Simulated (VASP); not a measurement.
# CrSBr: zone-centre modes as displacements

CrSBr, orthorhombic, space group Pmmn (No. 59); a = 3.534 Å, b = 4.767 Å and c = 8.239 Å. Drawn are two of the zone-centre modes. The arrows give direction and relative size of each atom's displacement. Modes computed with PBEsol+U in VASP (6 × 6 × 4 k-points), at the computed lattice constants.

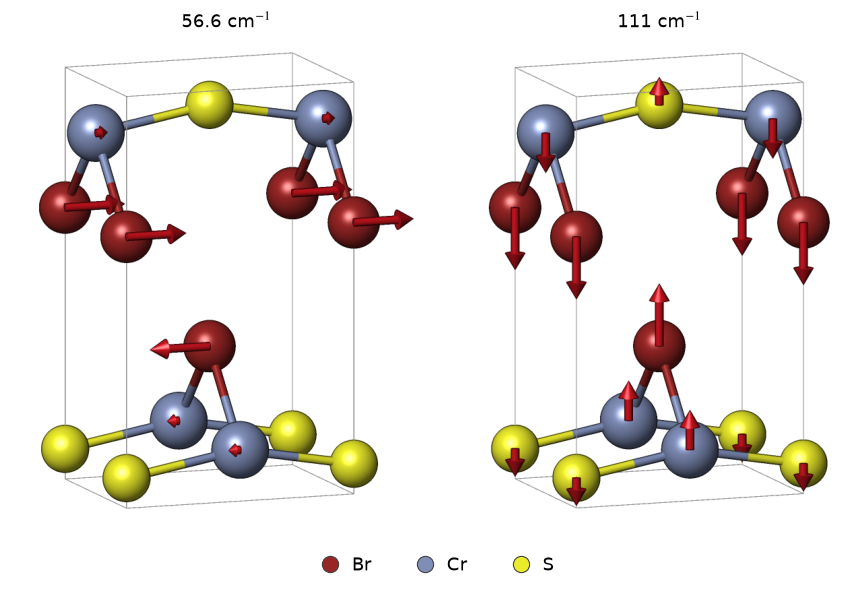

- The mode at 56.6 cm⁻¹: Br has 97 % of the kinetic energy.
- The mode at 111 cm⁻¹: Br has 74 % of the kinetic energy.

The run is spin-polarised. Its layers are held together partly by dispersion forces, which PBEsol+U leaves out, so spacings and soft modes between them are uncertain.

Cost of the run (VASP, finite displacements, PBEsol+U, spin-polarised, CrSBr, 6 atoms, k-mesh 6×6×4, cutoff 450 eV): 13 min of wall time on 4 MPI ranks of Intel Xeon 6975P-C (Granite Rapids), shared host.
